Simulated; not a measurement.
# Single-point calculation of C3H10O4Sn

- system: C3H10O4Sn, multiplicity 9, SMILES C[O][Sn]([OH])([O]C)[O]C
- method: UKS revPBE0/def2-TZVPP

Some settings of this run were made unusual or wrong on purpose. The geometry comes from this level: PBE0-D4/def2-TZVP. Figures and captions count atoms from 1; the log counts them from 0 in places.

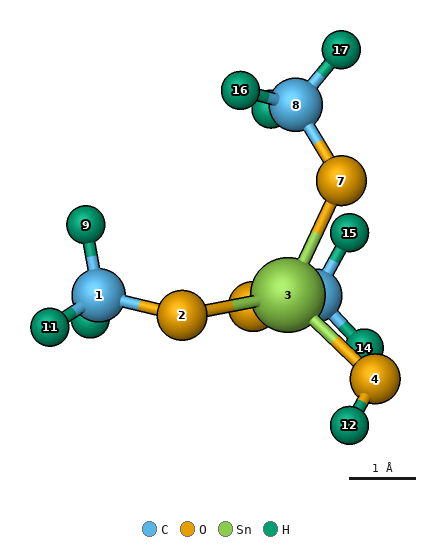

Figure 1. The structure as given in the input (ball-and-stick view, seen at a tilt; atoms are numbered from 1 in the order of the input). Sticks mark near contacts.

**Input**
```yaml
crystal:
  periodic: [false, false, false]
  atoms:
    - {symbol: C, position_ang: [-0.112955, -1.897233, -1.895843]}
    - {symbol: O, position_ang: [1.045971, -1.222696, -1.447021]}
    - {symbol: Sn, position_ang: [0.923636, 0.284490, -0.228273]}
    - {symbol: O, position_ang: [2.442918, 1.442138, -0.550995]}
    - {symbol: O, position_ang: [-0.804235, 1.111092, -0.589830]}
    - {symbol: C, position_ang: [-1.218534, 2.251556, 0.131785]}
    - {symbol: O, position_ang: [1.003603, -0.164812, 1.660704]}
    - {symbol: C, position_ang: [-0.019146, -0.948409, 2.236595]}
    - {symbol: H, position_ang: [-0.525150, -2.553922, -1.120323]}
    - {symbol: H, position_ang: [-0.900693, -1.209190, -2.220243]}
    - {symbol: H, position_ang: [0.174942, -2.518344, -2.747949]}
    - {symbol: H, position_ang: [2.876857, 1.229631, -1.382201]}
    - {symbol: H, position_ang: [-2.250600, 2.470815, -0.154268]}
    - {symbol: H, position_ang: [-0.605703, 3.130139, -0.101011]}
    - {symbol: H, position_ang: [-1.193427, 2.093237, 1.217056]}
    - {symbol: H, position_ang: [0.031220, -1.993876, 1.908493]}
    - {symbol: H, position_ang: [0.116841, -0.927989, 3.320948]}
    - {symbol: H, position_ang: [-1.023146, -0.565527, 2.014075]}
basis:
  gaussian: {orbitals: def2-TZVPP}
magnetization: {spin_polarized: true, initial_magnetization: 8}
hamiltonian: {xc: {name: revPBE0}}
accuracy: high
output: {forces: true}
```

Run as:
```bash
dft run in.yaml --threads 4 --pin off --events-out ev --progress --plain --max-ram 41984MiB --backend cuda --devices 0, --max-vram 37GiB
```

**What the program printed**
```
Functional definition: revPBE0
  name "revPBE0"
  cite "Zhang & Yang, Phys. Rev. Lett. 80, 890 (1998) doi:10.1103/PhysRevLett.80.890"
  cite "Adamo & Barone, J. Chem. Phys. 110, 6158 (1999) doi:10.1063/1.478522"
  cite "Perdew, Burke & Ernzerhof, Phys. Rev. Lett. 77, 3865 (1996) doi:10.1103/PhysRevLett.77.3865"
  parameter a = 0.25
  parameter kappa = 1.245
  parameter beta = 0.06672455060314922
  exchange = (1 - a)*pbe_x(kappa = kappa, mu = beta*pi^2/3) + a*exact_x
  correlation = pbe_c(beta = beta)
7614 factors; integrals over basis functions are off by at most 1.9e-7 eV
mean field evaluation 1: about -17253.4377 eV, gradient 5.8e1 eV
mean field evaluation 2: about -17193.7240 eV, gradient 1.2e2 eV
mean field evaluation 4: about -17268.2674 eV, gradient 1.9e1 eV
mean field evaluation 8: about -17270.5833 eV, gradient 1.3e0 eV
mean field evaluation 16: about -17270.7118 eV, gradient 7.4e-2 eV
mean field evaluation 32: about -17270.7121 eV, gradient 1.4e-4 eV
mean field evaluation 64: about -17270.6006 eV, gradient 1.1e0 eV
mean field -17270.71207985 eV, -634.6869624255 hartree, gradient 7.3e-8 eV, S^2 20.016305; 6 other end points of the search recorded, 0 dependent functions left out
the calculation of the forces begins
reference -17270.71208583 eV, -634.6869626451 hartree; 45, 37 occupied and 362, 370 virtual orbitals, 7614 factors
Total energy: -17270.71208583 eV, -634.6869626451 hartree
Atom 0 at    -0.112955    -1.897233    -1.895843 Å, force     0.684128    -0.566371    -1.527637 eV/Å
Atom 1 at     1.045971    -1.222696    -1.447021 Å, force    -0.531472    -5.514331    -4.219577 eV/Å
Atom 2 at     0.923636     0.284490    -0.228273 Å, force     0.234170     0.040670    -0.007355 eV/Å
Atom 3 at     2.442918     1.442138    -0.550995 Å, force     4.480750     4.553615     0.730443 eV/Å
Atom 4 at    -0.804235     1.111092    -0.589830 Å, force    -5.709056     3.560465    -0.580751 eV/Å
Atom 5 at    -1.218534     2.251556     0.131785 Å, force    -1.887719     0.143567    -0.624698 eV/Å
Atom 6 at     1.003603    -0.164812     1.660704 Å, force    -0.450606    -2.262563     6.442562 eV/Å
Atom 7 at    -0.019146    -0.948409     2.236595 Å, force     0.290315     0.366710     1.940372 eV/Å
Atom 8 at    -0.525150    -2.553922    -1.120323 Å, force     0.089427     0.296411     0.529791 eV/Å
Atom 9 at    -0.900693    -1.209190    -2.220243 Å, force    -0.013271     0.414414     0.466191 eV/Å
Atom 10 at     0.174942    -2.518344    -2.747949 Å, force     0.135549    -0.138359     0.057044 eV/Å
Atom 11 at     2.876857     1.229631    -1.382201 Å, force     1.120654    -0.477107    -2.005886 eV/Å
Atom 12 at    -2.250600     2.470815    -0.154268 Å, force    -0.113762     0.023276    -0.162198 eV/Å
Atom 13 at    -0.605703     3.130139    -0.101011 Å, force     0.625928    -0.228826     0.047361 eV/Å
Atom 14 at    -1.193427     2.093237     1.217056 Å, force     0.670657    -0.199077     0.048287 eV/Å
Atom 15 at     0.031220    -1.993876     1.908493 Å, force     0.147185     0.062851    -0.600912 eV/Å
Atom 16 at     0.116841    -0.927989     3.320948 Å, force     0.135451    -0.085855     0.107877 eV/Å
Atom 17 at    -1.023146    -0.565527     2.014075 Å, force     0.091672     0.010507    -0.640912 eV/Å
Dipole moment:    -0.950372    -0.255788     0.276217 e Å
```

**What the run reported**

```csv
quantity,value
outcome,converged
total energy,−17270.7121 eV
⟨S²⟩,20.016
SCF solution under orbital rotations,stable
largest force (length of the vector),6.964 eV/Å
dipole moment,4.91 D
hardware,"4 CPU threads, shared host"
wall time,25 s (CPU time 42 s)
peak memory,1.9 GiB
```

**Diagnosis**

The input was spoiled on purpose: spin. The run converged all the same; its numbers are those of the faulty input and shouldn't be used.

Hardware: one NVIDIA H100 GPU, with 4 threads of AMD EPYC 7R13. The machine and GPU were shared, and the program was a development build.
